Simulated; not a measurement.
# MoS₂: reflectivity and absorption

MoS₂, hexagonal, space group P6₃/mmc (No. 194), a = 3.169 Å and c = 12.324 Å. The program computed the response with PBEsol, from independent transitions between the bands, on a mesh of 12 × 12 × 3 k-points with the bands interpolated in between, with Gaussian lines of 0.17 eV full width. The curves follow from the dielectric function for the field across the optic axis.

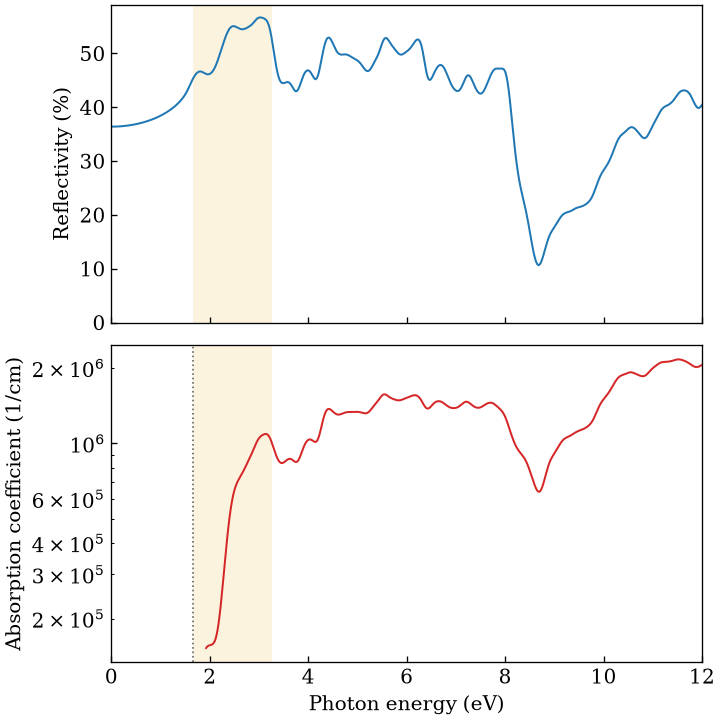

At normal incidence a surface in air reflects 38.4 % of light of 1.0 eV. The dotted line marks the smallest vertical gap, 1.65 eV. The absorption curve is drawn from 1.9 eV on, since nearer the gap the width of the lines shapes it. At 3.0 eV the coefficient is 1.0 × 10⁶ per cm, so the intensity falls to 1/e within 9.54 nm. Visible light is shaded.

Local fields are left out. The smallest gap of all, 0.84 eV, is indirect; the weak absorption that sets in there needs phonons and is missing here. PBEsol as a rule gives too small gaps, so direct absorption probably starts at a higher energy in the real crystal.

The run (SCF, optical response and bands, PBEsol, MoS2, 6 atoms, k-mesh 8×8×2, cutoff 420 eV, dense mesh 12×12×3) took 71 s on 4 threads of Intel Xeon at 2.70GHz, shared host.
